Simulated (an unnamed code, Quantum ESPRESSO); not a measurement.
## Sc: heat capacity C_V against temperature, fitted and tested on a withheld row

This is not the structure that Sc takes at ambient pressure and room temperature (hexagonal, No. 194); it is a model or a phase of other conditions.

System: Sc, 1 Sc in the cell, space group Fm-3m. Cell as run: a = 3.162, b = 3.162, c = 3.162 Å, angles 60.0, 60.0, 60.0°, 1 atoms.

Method: DFT LDA, scalar-relativistic, plane waves, PseudoDojo norm-conserving pseudopotentials (Quantum ESPRESSO 7.5). Settings shared by all rows: cutoff 78 Ry, 12×12×12 k-mesh, Methfessel-Paxton occupations, smearing width 0.02 Ry, 4×4×4 q-mesh, acoustic sum rule “crystal”, DOS mesh 17×17×17. λ is 0.60 by Gaussian broadening on the dense mesh and 0.59 by the unnamed code's sums without a broadening; neither is converged in the meshes. These are harmonic frequencies at zero temperature: anharmonic shifts and linewidths and thermal expansion are left out. The cutoff lies under the value recommended for these files.

Harmonic thermodynamic functions per atom, summed over the density of states scaled to three modes an atom; melting is ignored.

The table, with one value held back:

```
temperature (K)  heat capacity C_V (J/mol-atom/K)
              0                              0.00
             50                              6.97
            100                             16.78
            200                             22.43
            300                             23.78
            400                                 ?
            500                             24.52
            600                             24.64
            700                             24.72
            800                             24.78
            900                             24.81
           1000                             24.84
```

**Question.** Choose a law, fit it, and give the withheld heat capacity C_V (temperature = 400 K).

**Law.** At high temperature the harmonic heat capacity approaches 3R as C_V = 3R (1 − Θ²/20T² + b/T⁴), a parabola in 1/T², with Θ the second-moment Debye temperature. Only rows above 0.85 × 3R are used. In symbols, C_V = c0 + c1 w + c2 w², w = 10⁴/T², with heat capacity C_V in J/mol-atom/K.

**Fit.** Least squares on 8 rows gives c0 = 24.9443, c1 = -10.8238 and c2 = 3.0679.

```
temperature (K)         w  computed     fit  computed − fit
            200      0.25     22.43  22.430           0.000
            300   0.11111     23.78  23.780           0.000
            500      0.04     24.52  24.516           0.004
            600  0.027778     24.64  24.646          -0.006
            700  0.020408     24.72  24.725          -0.005
            800  0.015625     24.78  24.776           0.004
            900  0.012346     24.81  24.811          -0.001
           1000      0.01     24.84  24.836           0.004
```

The intercept, 24.94, stands against 3R = 24.94 J/(mol K). From the linear term, Θ = √(−20 × 10⁴ c1 / c0) = 295 K.

**Prediction.** At temperature = 400 K, w = 0.0625, so the law predicts 24.280 J/mol-atom/K. The computed value is 24.28 J/mol-atom/K, within one unit of its last digit of the prediction. The row lies between fitted rows, so this is an interpolation. The miss is of the size of the rounding of the printed values.

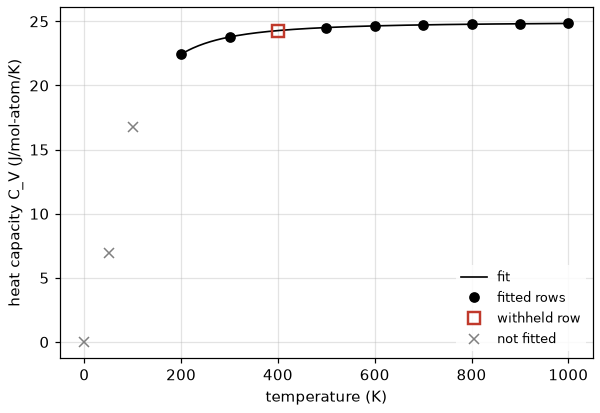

The rows, the fitted law and the withheld row.

Measured cost of this study's runs, whether or not they are used above (LDA, Sc, 1 atom, k-mesh 12×12×12, cutoff 78 Ry, q-mesh 4×4×4), on shared hosts:

| program | run | hardware | wall time |
| --- | --- | --- | --- |
| Quantum ESPRESSO's ph.x | phonons by linear response | 4 MPI ranks of Arm Neoverse V2 | 30 min |
| Quantum ESPRESSO's matdyn.x | phonon density of states, Eliashberg function | 1 thread of Arm Neoverse V2 | 18 s |

Each time is that of one step. Some steps read the files of earlier runs, which need not all be listed here.

[Host names and launcher messages were left out of these logs when they were recorded.]

[Logs are printed without paths, hosts, clocks, repeated set-up lines and the standing remarks that a program may print on its own settings, such as how far it seeks lower states.]

[Hosts, paths, dates, database ids (printed as entryN), source tags and the programs' standing remarks are cut or masked in the printed files.]
